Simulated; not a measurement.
# Charge state +1 of V_C in C (Fd-3m)

Aim: the structure, spin and electronic states of V_C in C (Fd-3m) with charge +1. The model is a cell of 128 host atoms with 1 C taken out.

Method: plane-wave PAW DFT, PBEsol; relaxation and single points of a defect supercell at fixed charge in a uniform background.

### Step 1. Set-up

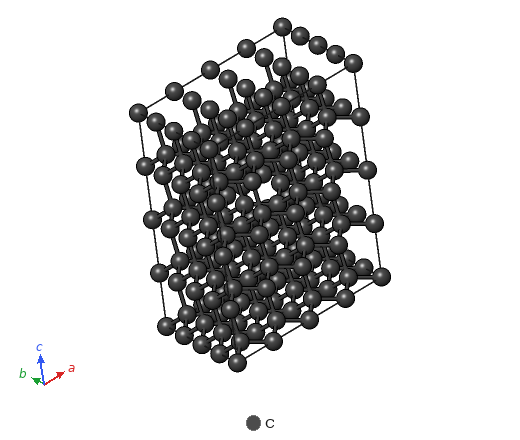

The starting structure, seen slightly off an axis (carbon dark grey). Bonds to atoms that aren't drawn are left out. Some periodic images of atoms are drawn too.

The cell holds 127 atoms: 127 C. Cell: a = 10.052 Å, b = 10.052 Å, c = 10.052 Å, α = 60.0°, β = 60.0°, γ = 60.0°. It derives from C (space group Fd-3m). Nearest the centre at fractional (0.500, 0.500, 0.500): C85 at 1.54 Å, C54 at 1.54 Å, C78 at 1.54 Å, C84 at 1.54 Å, C77 at 2.51 Å, C53 at 2.51 Å, C55 at 2.51 Å, C83 at 2.51 Å. The cell carries charge +1.

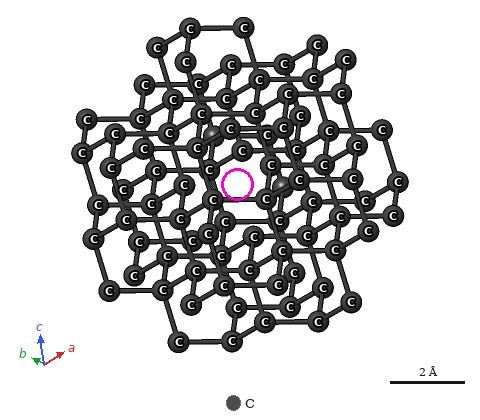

The atoms within 5 Å of the centre. A ring marks the centre wherever it is empty.

The host's dielectric constants go in as inputs: 5.87 for the electrons alone, 5.87 with the ions, from a response run on this crystal (DFPT, PBEsol) at that run's own cell.

The cell's shortest repeat is 10.1 Å.

The run is spin-polarised, with the moment locked to 3 μB.

### Step 2. Relaxing the atoms, PBEsol

Random displacements of about 0.05 Å break the site symmetry at the start, so that the relaxation can reach a distorted minimum if there is one. Forces are taken at one point at (¼, ¼, ¼). The cell holds 1 electron fewer than the neutral one, with a uniform background that keeps it neutral on the whole. The moment is locked at 3 μB to get this spin state; other moments, where tried, are runs of their own.

Input file qp1_M3.relax/input.yaml:

```yaml
crystal:
  lattice:
    - [0.0, 1.77688093, 1.77688093]
    - [1.77688093, 0.0, 1.77688093]
    - [1.77688093, 1.77688093, 0.0]
  atoms:
    - { symbol: C, position: [0.0, 0.0, 0.0] }
    - { symbol: C, position: [0.25, 0.25, 0.25] }
  supercell: [4, 4, 4]
  defects: [{ vacancy: 84 }]
total_charge: 1
basis:
  ecutwfc: 420
  xc_grid: 2
hamiltonian:
  xc: pbesol
  pseudopotentials: { kind: paw, paw: { folder: soft_1 }, xc_functional: pbe }
kpoints:
  mp_grid: { grid: [1, 1, 1], shift: [0.25, 0.25, 0.25] }
magnetization:
  spin_polarized: true
  initial_magnetization: 3
  spin_locking: { lock_magnetization: hard }
scf:
  occupations: { method: fixed }
  max_iter: 100
output:
  forces: true
  charged_corrections: { epsilon: 5.87, static_epsilon: 5.87 }
relax:
  f_tol: 0.02
  max_steps: 80
  random_displacement: { amplitude: 0.05, seed: 2449 }
checkpoint:
  write: "../qp1_M3.relax.run"
  compress: false
  write_wavefunctions: true
  write_every: 100000
```

Command:

```
dft run input.yaml --threads 8 --pin off --max-ram 15073MiB --backend cpu --events-out ev --progress --plain --runs-dir out
```

Numbers of over 12 decimals in the logs are rounded to 6 here.

What it wrote:

```text
[... repeated set-up lines and file paths are left out, and long positions are rounded to six places ...]
Engine: dft, aarch64-unknown-linux-gnu
Pseudopotentials: kind: paw
Pseudopotential: C, paw, valence charge 4, recommended cutoff 420 eV (normal), soft_1/C.paw
Functional definition: PBEsol
  exchange = pbesol_x
  correlation = pbesol_c
Crystal: 127 atoms, lattice volume = 718.100 Å³
Basis set: ecut = 420 eV, 14163 PW (Γ), exchange–correlation on 144×144×144 points (8 copies of the dense FFT grid, shifted against one another)
Bands: 382, of which v1, the nominal top of the filled ones, is band 254 counted from 1 (253 counted from 0)
Symmetry: 1 space group operations
k-points: 1
Non-local potential: C, projectors of the file, l = 0: 2, l = 1: 2, l = 2: 1
PAW form: soft (Blöchl's): semilocal exchange-correlation on the pseudo side does not see the compensation charge
PAW frozen core: C, regenerated for the run's functional, and the local potential with it (the file was generated under x = pbe(κ = 0.804, μ = 0.219515), c = pbe(β = 0.066725))
PAW one-centre angular grid: C, 110 points (default); XC on 64 Gauss nodes
Initial density: superposition of atomic densities (chi_scale 0.1, normalization cell)
Starting moments: Σ|m| = 3 μB on 127 of 127 sites
Initial wavefunctions: pseudopotential atomic-orbital guess
Functional: x = pbesol(κ = 0.804, μ = 0.123457), c = pbesol(β = 0.046)
SCF iter   1: F=—  HF=-31359.199823 eV  |F-HF|=—  |Δ(HF+E_count)|=         —  Δρ=7.03e-2 (↑7.03e-2 ↓6.99e-2)  dr2=9.74e1  dr2_m=5.96e-1  M=3.000 μB ∫|m|=3.001 μB  β_m=0.30  ethr=3.10e-3  ⟨swp⟩=5.0  Hψ=2590  notcnv=0  defer=240
preconditioner: auto → Resta (q_TF=auto, 2.575 Å⁻¹)  ε∞=4.3  [insulator: Δε(μ)=0.113 eV  Ē_g=17.104 eV  n_scr=180 (ndim 8)  ℏωp=31.2 eV  f_vac=0.000  ε∞_Penn≈4.3]
spin=Collinear: Resta preconditioning applied to the charge; magnetization (m = ρ↑ − ρ↓) channel mixes plain (no charge-response kernel on spin).
SCF iter   2: F=—  HF=-31341.724473 eV  |F-HF|=—  |Δ(HF+E_count)|=    1.75e1  Δρ=5.10e-2 (↑5.10e-2 ↓5.07e-2)  dr2=5.16e1  dr2_m=3.36e-1  M=3.000 μB ∫|m|=3.007 μB  β_m=0.65  ethr=3.10e-3  ⟨swp⟩=3.0  Hψ=1298  notcnv=0  defer=246
SCF iter   3: F=—  HF=-31322.180184 eV  |F-HF|=—  |Δ(HF+E_count)|=    1.95e1  Δρ=1.05e-2 (↑1.05e-2 ↓4.53e-3)  dr2=1.80e0  dr2_m=9.74e-2  M=3.000 μB ∫|m|=3.130 μB  β_m=0.63  ethr=3.10e-3  ⟨swp⟩=3.0  Hψ=1044  notcnv=0  defer=250
SCF iter   4: F=—  HF=-31322.151271 eV  |F-HF|=—  |Δ(HF+E_count)|=   2.89e-2  Δρ=7.96e-3 (↑7.96e-3 ↓3.02e-3)  dr2=9.96e-1  dr2_m=6.24e-2  M=3.000 μB ∫|m|=3.106 μB  β_m=0.56  ethr=3.54e-4  ⟨swp⟩=3.0  Hψ=880  notcnv=0  defer=253
SCF iter   5: F=—  HF=-31322.136415 eV  |F-HF|=—  |Δ(HF+E_count)|=   1.49e-2  Δρ=3.19e-3 (↑3.19e-3 ↓1.46e-3)  dr2=1.50e-1  dr2_m=9.51e-3  M=3.000 μB ∫|m|=3.112 μB  β_m=0.70  ethr=1.96e-4  ⟨swp⟩=2.5  Hψ=522  notcnv=0  defer=252
SCF iter   6: F=—  HF=-31322.143058 eV  |F-HF|=—  |Δ(HF+E_count)|=   6.64e-3  Δρ=7.13e-4 (↑7.01e-4 ↓7.13e-4)  dr2=5.98e-3  dr2_m=9.28e-4  M=3.000 μB ∫|m|=3.117 μB  β_m=0.76  ethr=2.97e-5  ⟨swp⟩=3.0  Hψ=782  notcnv=0  defer=253
SCF iter   7: F=—  HF=-31322.147039 eV  |F-HF|=—  |Δ(HF+E_count)|=   3.98e-3  Δρ=1.04e-3 (↑1.04e-3 ↓2.09e-4)  dr2=1.01e-2  dr2_m=2.04e-3  M=3.000 μB ∫|m|=3.120 μB  β_m=0.76  ethr=1.18e-6  ⟨swp⟩=2.5  Hψ=1220  notcnv=0  defer=253
SCF iter   8: F=—  HF=-31322.147640 eV  |F-HF|=—  |Δ(HF+E_count)|=   6.01e-4  Δρ=5.34e-4 (↑5.34e-4 ↓1.03e-4)  dr2=2.23e-3  dr2_m=6.22e-4  M=3.000 μB ∫|m|=3.121 μB  β_m=0.88  ethr=1.18e-6  ⟨swp⟩=2.5  Hψ=709  notcnv=0  defer=253
SCF iter   9: F=—  HF=-31322.148109 eV  |F-HF|=—  |Δ(HF+E_count)|=   4.69e-4  Δρ=5.08e-4 (↑5.08e-4 ↓6.37e-5)  dr2=2.37e-3  dr2_m=5.02e-4  M=3.000 μB ∫|m|=3.123 μB  β_m=0.94  ethr=4.40e-7  ⟨swp⟩=2.5  Hψ=795  notcnv=0  defer=253
SCF iter  10: F=—  HF=-31322.148369 eV  |F-HF|=—  |Δ(HF+E_count)|=   2.60e-4  Δρ=3.47e-4 (↑3.47e-4 ↓2.76e-5)  dr2=1.16e-3  dr2_m=2.15e-4  M=3.000 μB ∫|m|=3.124 μB  β_m=0.97  ethr=4.40e-7  ⟨swp⟩=3.0  Hψ=1033  notcnv=0  defer=253
SCF iter  11: F=—  HF=-31322.148453 eV  |F-HF|=—  |Δ(HF+E_count)|=   8.36e-5  Δρ=2.81e-5 (↑2.81e-5 ↓1.56e-5)  dr2=1.05e-5  dr2_m=1.30e-6  M=3.000 μB ∫|m|=3.125 μB  β_m=0.92  ethr=2.30e-7  ⟨swp⟩=2.5  Hψ=1006  notcnv=0  defer=253
SCF iter  12: F=—  HF=-31322.148453 eV  |F-HF|=—  |Δ(HF+E_count)|=   3.14e-8  Δρ=1.96e-5 (↑1.96e-5 ↓8.29e-6)  dr2=5.16e-6  dr2_m=6.21e-7  M=3.000 μB ∫|m|=3.125 μB  β_m=0.82  ethr=1.97e-9  ⟨swp⟩=3.5  Hψ=1723  notcnv=0
SCF iter  13: F=-31322.148452 eV  HF=-31322.148453 eV  |F-HF|=6.29e-7  |Δ(HF+E_count)|=   2.32e-7  Δρ=9.76e-6 (↑9.76e-6 ↓1.19e-6)  dr2=9.25e-7  dr2_m=1.68e-7  M=3.000 μB ∫|m|=3.125 μB  ethr=1.02e-9  ⟨swp⟩=3.5  Hψ=1482  notcnv=0
SCF 1 converged in 13 iterations: F = -31322.148452 eV  dr2 = 9.25e-7
  greatest PAW one-centre occupation: 0.685 electrons in one spin orbital (limit 2), on the C atom at site 84 (counted from 0), in its partial waves of l = 0
relax step   1: F+E_penalty+E_count = -31322.14845188 eV  Δ(F+E_penalty+E_count) = +0.000e0 eV  max|allowed force component| = 4.040e0 eV/Å  Δτ_max = 0.0000 Å  (13 SCF iters, dr2 threshold 1.00e-5 eV, accepted)
[... the SCF cycles and remarks between the steps are left out from here to the last step ...]
relax step   2: F+E_penalty+E_count = -31327.92836092 eV  Δ(F+E_penalty+E_count) = -5.780e0 eV  max|allowed force component| = 2.038e0 eV/Å  Δτ_max = 0.1208 Å  (8 SCF iters, dr2 threshold 1.00e-4 eV, accepted)
relax step   3: F+E_penalty+E_count = -31329.37520138 eV  Δ(F+E_penalty+E_count) = -1.447e0 eV  max|allowed force component| = 2.915e-1 eV/Å  Δτ_max = 0.0513 Å  (9 SCF iters, dr2 threshold 1.00e-4 eV, accepted)
relax step   4: F+E_penalty+E_count = -31329.35809545 eV  Δ(F+E_penalty+E_count) = +1.711e-2 eV  max|allowed force component| = 3.663e-1 eV/Å  Δτ_max = 0.0257 Å  (12 SCF iters, dr2 threshold 5.31e-6 eV, rejected (line search))
relax step   5: F+E_penalty+E_count = -31329.39807022 eV  Δ(F+E_penalty+E_count) = -2.287e-2 eV  max|allowed force component| = 8.673e-2 eV/Å  Δτ_max = 0.0125 Å  (11 SCF iters, accepted)
relax step   6: F+E_penalty+E_count = -31329.40212499 eV  Δ(F+E_penalty+E_count) = -4.055e-3 eV  max|allowed force component| = 5.263e-2 eV/Å  Δτ_max = 0.0118 Å  (11 SCF iters, dr2 threshold 4.70e-7 eV, accepted)
relax step   7: F+E_penalty+E_count = -31329.40289092 eV  Δ(F+E_penalty+E_count) = -7.659e-4 eV  max|allowed force component| = 1.959e-2 eV/Å  Δτ_max = 0.0048 Å  (9 SCF iters, accepted)
relax step   8: F+E_penalty+E_count = -31329.40307935 eV  Δ(F+E_penalty+E_count) = -1.884e-4 eV  max|allowed force component| = 7.371e-3 eV/Å  Δτ_max = 0.0020 Å  (8 SCF iters, accepted)
relax step   9: F+E_penalty+E_count = -31329.40313867 eV  Δ(F+E_penalty+E_count) = -5.933e-5 eV  max|allowed force component| = 8.173e-3 eV/Å  Δτ_max = 0.0008 Å  (8 SCF iters, accepted)
relax step  10: F+E_penalty+E_count = -31329.40318669 eV  Δ(F+E_penalty+E_count) = -4.801e-5 eV  max|allowed force component| = 7.302e-3 eV/Å  Δτ_max = 0.0004 Å  (8 SCF iters, accepted)
SCF iter   1: F=—  HF=-31329.403923 eV  |F-HF|=—  |Δ(HF+E_count)|=         —  Δρ=8.74e-5 (↑3.68e-5 ↓8.74e-5)  dr2=5.26e-5  dr2_m=9.12e-6  M=3.000 μB ∫|m|=3.215 μB  β_m=0.30  ethr=1.29e-7  ⟨swp⟩=4.0  Hψ=1321  notcnv=0  defer=246
SCF iter   2: F=—  HF=-31329.403207 eV  |F-HF|=—  |Δ(HF+E_count)|=   7.15e-4  Δρ=6.31e-5 (↑2.62e-5 ↓6.31e-5)  dr2=2.51e-5  dr2_m=4.97e-6  M=3.000 μB ∫|m|=3.215 μB  β_m=0.65  ethr=1.04e-8  ⟨swp⟩=1.0  Hψ=780  notcnv=0  defer=246
SCF iter   3: F=—  HF=-31329.403204 eV  |F-HF|=—  |Δ(HF+E_count)|=   3.89e-6  Δρ=2.28e-5 (↑2.28e-5 ↓4.80e-6)  dr2=5.14e-6  dr2_m=1.08e-6  M=3.000 μB ∫|m|=3.216 μB  β_m=0.62  ethr=4.94e-9  ⟨swp⟩=2.0  Hψ=968  notcnv=0  defer=246
SCF iter   4: F=—  HF=-31329.403203 eV  |F-HF|=—  |Δ(HF+E_count)|=   9.04e-8  Δρ=5.47e-6 (↑2.02e-6 ↓5.47e-6)  dr2=5.01e-7  dr2_m=4.11e-8  M=3.000 μB ∫|m|=3.216 μB  β_m=0.60  ethr=1.01e-9  ⟨swp⟩=2.0  Hψ=611  notcnv=0  defer=246
SCF iter   5: F=—  HF=-31329.403204 eV  |F-HF|=—  |Δ(HF+E_count)|=   1.17e-7  Δρ=9.35e-6 (↑9.35e-6 ↓2.43e-6)  dr2=6.31e-7  dr2_m=2.17e-7  M=3.000 μB ∫|m|=3.216 μB  β_m=0.60  ethr=9.88e-11  ⟨swp⟩=2.5  Hψ=853  notcnv=0  defer=246
SCF iter   6: F=—  HF=-31329.403204 eV  |F-HF|=—  |Δ(HF+E_count)|=   1.14e-7  Δρ=4.23e-6 (↑4.23e-6 ↓1.10e-6)  dr2=1.46e-7  dr2_m=4.22e-8  M=3.000 μB ∫|m|=3.216 μB  β_m=0.61  ethr=9.88e-11  ⟨swp⟩=2.5  Hψ=804  notcnv=0  defer=246
iter 7 did not close the SCF: its close was put off for a magnetic moment that had not settled (scf_convergence_deferred on its scf_iter line)
SCF iter   7: F=-31329.403204 eV  HF=-31329.403204 eV  |F-HF|=6.78e-9  |Δ(HF+E_count)|=   1.87e-8  Δρ=1.33e-6 (↑1.33e-6 ↓5.05e-7)  dr2=1.27e-8  dr2_m=4.51e-9  M=3.000 μB ∫|m|=3.216 μB  β_m=0.74  ethr=1.97e-11  ⟨swp⟩=3.5  Hψ=1629  notcnv=0
SCF iter   8: F=-31329.403204 eV  HF=-31329.403204 eV  |F-HF|=4.15e-10  |Δ(HF+E_count)|=   2.80e-9  Δρ=2.66e-7 (↑2.66e-7 ↓1.55e-7)  dr2=7.36e-10  dr2_m=1.83e-10  M=3.000 μB ∫|m|=3.216 μB  ethr=2.51e-12  ⟨swp⟩=1.0  Hψ=1829  notcnv=0
SCF 11 converged in 8 iterations: F = -31329.403204 eV  dr2 = 7.36e-10
relax step  11: F+E_penalty+E_count = -31329.40320370 eV  Δ(F+E_penalty+E_count) = -1.701e-5 eV  max|allowed force component| = 4.428e-3 eV/Å  Δτ_max = 0.0003 Å  (8 SCF iters, accepted)
NSCF: frozen V_eff on 1 k-points
the band table was solved once a step of the walk had ended and its energy, with any forces and stress, was formed, with the checks that follow a solve (3681 applications of the Hamiltonian). They found nothing against the state; [...]
SCF converged after 8 iterations
Stability checked in part: among states of this total moment the steps that led to this state did not find it unstable. No probe was made; neither looks for a lower state of another moment (fixed_total_moment; see scf.lower_state_search)
Magnetization: 3.0000 μB (255.0000 up, 252.0000 down)
Absolute magnetization: 3.2214 μB (∫|ρ↑−ρ↓|, with the PAW one-centre terms)
Spin contamination: 0.0255 ħ² per cell (⟨S²⟩ above its minimum at these occupations)
Per-site moments (μB) at R_I (Å): [(0.00750358, 0.633768), (0.00525789, 0.633768), (0.00635352, 0.633859), [... 124 left out ...]
Free energy (F): -31329.403204 eV
Harris-Foulkes:  -31329.403204 eV  (|F-HF|=4.15e-10)
Internal energy: -31329.403204 eV  (E = F + TS)
E sigma→0 (E₀):  -31329.403204 eV
Fermi energy:    13.864057 (↑ 14.651142, ↓ 12.936815) eV
--- Per-component energies (eV) ---
  E_band       = 2184.136652
  E_kinetic    = 11399.994427
  E_local      = -7181.990035  (includes V_loc(G=0)·N_el)
  E_nonlocal   = 2916.794789
  E_hartree    = 1742.626890
  E_xc         = -6010.298387
  E_vxc        = -7445.002034  (∫ρ·V_xc dr)
  E_paw        = -12201.059830  (= ΣΔE_a)
  E_vpaw       = -990.916845  (= ΣTr[D̂ρ^β])
  E_aug_tail   = 0.002576  (compensation charges beyond the density's cutoff)
  E_ewald      = -21998.153395
  E_core_change = 2.679762  (= ΣΔE_core)
  E_smearing   = -0.000000  (= −TS)
  E_closure    = -0.000000  (closes the sum)
  E_deformation_potential = 21.637893  (in the stress; not in F)
  Σ components = -31329.403204   (vs F -31329.403204, Δ=0.00e0)
--- Forces (eV/Å), atoms counted from 1 ---
  atom   1  C      0.00081602     0.00021377    -0.00116320
  atom   2  C     -0.00124561    -0.00086202     0.00068337
  [... 50 atoms left out ...]
  atom  53  C     -0.00143532    -0.00025529     0.00115986
  atom  54  C     -0.00057137    -0.00442810     0.00111853
  atom  55  C      0.00030291     0.00386203    -0.00007636
  [... 5 atoms left out ...]
  atom  61  C     -0.00254317     0.00035149     0.00088715
  [... 16 atoms left out ...]
  atom  78  C      0.00037618     0.00215365     0.00077321
  atom  79  C     -0.00005211     0.00149420     0.00009275
  [... 4 atoms left out ...]
  atom  84  C      0.00048340     0.00074473    -0.00092412
  atom  85  C     -0.00194290     0.00190596     0.00034639
  [... 6 atoms left out ...]
  atom  92  C     -0.00249044     0.00073378    -0.00097846
  [... 15 atoms left out ...]
  atom 108  C      0.00097560    -0.00020839     0.00046042
  [... 19 atoms left out ...]
  max |Σ_I F_I| component: 7.59e-6 eV/Å
--- Charged-cell corrections in eV (Makov–Payne, q = +1.000 e, ε = 5.870) ---
  F (periodic)     = -31329.403204  (uncorrected; the corrections below are reported, never added to it)
  E_corr1          = +0.395605  (monopole, q²α_M/2εL)
  F Makov-Payne    = -31329.007599  (F + E_corr1; no measured alignment; for a localised charge, not one spread in a band: unchecked)
  no potential alignment in this run, which stands beside a crystal: run the host's input off dft write-host-input, and read the two finished runs by dft place-levels (neither reads a slab, a wire or a sheet, whose cell leaves a vacuum)
--- Band table (eV) ---
  k-point 0 ↑: bands = ["-8.1896", "-7.3254", "-6.7786", "-6.7735", [... 374 left out ...] "24.1972", "24.3198", "24.3247", "24.3653"]
  k-point 0 ↓: bands = ["-8.1644", "-7.3007", "-6.7578", "-6.7467", [... 374 left out ...] "24.2451", "24.3486", "24.3533", "24.3933"]
--- Relaxed structure (11 steps of the walk, 10 accepted, 0 SCFs on fresh bases) ---
  F+E_penalty+E_count = -31329.40320370 eV   max|allowed force component| = 4.428e-3 eV/Å
  atoms:
    - { symbol: C, position: [-0.000472, 0.000804, -0.000389] }
    - { symbol: C, position: [0.062361, 0.062331, 0.062455] }
    [... 50 atoms left out ...]
    - { symbol: C, position: [0.249706, 0.500509, 0.500475] }
    - { symbol: C, position: [0.297247, 0.564952, 0.569258] }
    - { symbol: C, position: [0.249258, 0.500602, 0.749668] }
    [... 5 atoms left out ...]
    - { symbol: C, position: [0.251862, 0.747728, 0.500320] }
    [... 16 atoms left out ...]
    - { symbol: C, position: [0.564564, 0.302940, 0.564640] }
    - { symbol: C, position: [0.498470, 0.254689, 0.747014] }
    [... 4 atoms left out ...]
    - { symbol: C, position: [0.569169, 0.564954, 0.297324] }
    - { symbol: C, position: [0.567881, 0.567843, 0.567970] }
    [... 6 atoms left out ...]
    - { symbol: C, position: [0.500179, 0.749423, 0.500269] }
    [... 15 atoms left out ...]
    - { symbol: C, position: [0.746939, 0.254674, 0.498557] }
    [... 19 atoms left out ...]
```

Wall time 6.5 min (8 threads of Arm Neoverse N1, shared host); peak memory 3.3 GiB; 48 min of CPU time.

Relaxation path:

```
step  energy less that of the first step (eV)  largest force component (eV/Å)
   1                                   0.0000                          4.0403
   2                                  -5.7799                          2.0382
   3                                  -7.2267                          0.2915
   4                                  -7.2096                          0.3663
   5                                  -7.2496                          0.0867
   6                                  -7.2537                          0.0526
   7                                  -7.2544                          0.0196
   8                                  -7.2546                          0.0074
   9                                  -7.2547                          0.0082
  10                                  -7.2547                          0.0073
  11                                  -7.2548                          0.0044
```

Relaxation step 4 was tried and not accepted.

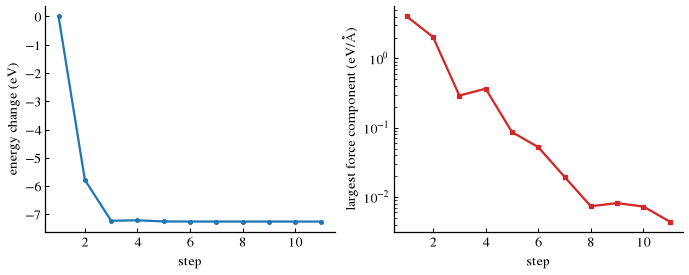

Energy and largest force along the relaxation.

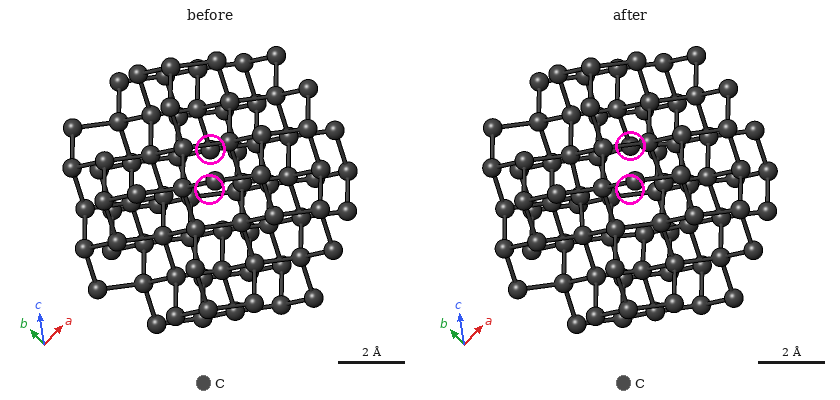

Before and after: the atoms that start within 5 Å of the centre. C85, which moves most, is ringed if it is among them. A ring with no atom in it marks the empty centre.

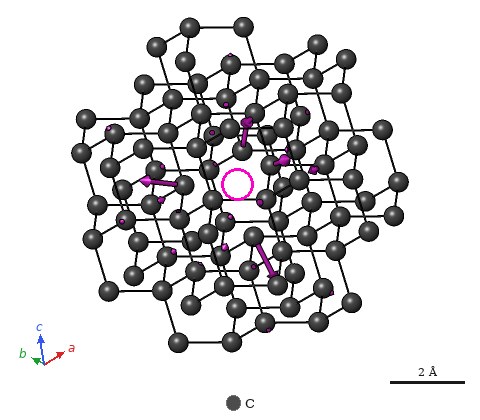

Displacements in the relaxation from the typed sites near the centre, exaggerated, the mean shift taken out; the longest in the cell stands for 0.13 Å. A ring marks the centre wherever it is empty.

The atoms that moved most (Å, from the sites as typed, ahead of the random displacement, the mean shift of all atoms taken out):

```
atom      dx      dy      dz  length
 C85   0.076   0.081   0.076   0.135
 C84  -0.091  -0.056   0.064   0.125
 C54   0.064  -0.056  -0.091   0.125
 C78  -0.054   0.034  -0.054   0.083
 C79   0.011  -0.028   0.022   0.037
C108   0.022  -0.028   0.011   0.037
 C90  -0.003   0.020  -0.015   0.025
 C61  -0.015   0.020  -0.003   0.025
```

The largest force component ends at 0.0044 eV/Å, within the tolerance of 0.02 eV/Å. The energy fell by 7.25 eV, counted from the randomly displaced start.

Neighbours of the ideal centre at the end:

```
atom  distance (Å)
 C78         1.617
 C84         1.664
 C54         1.664
 C85         1.672
C108         2.474
 C79         2.474
 C90         2.492
 C61         2.492
 C77         2.494
C116         2.506
 C86         2.506
 C92         2.509
 C83         2.510
 C53         2.511
C114         2.514
 C55         2.515
```

[end of part 1 of 2]

[Logs are printed without paths, hosts, clocks, repeated set-up lines and the standing remarks that a program may print on its own settings, such as how far it seeks lower states.]

[Hosts, paths, dates, database ids (printed as entryN), source tags and the programs' standing remarks are cut or masked in the printed files.]

[A defect's name tells the site on which it was built; relaxed atoms can leave that site.]

[For some hosts the program warned that the k-mesh of the response run may be too coarse for force constants and the static dielectric constant; such warnings are not shown here.]
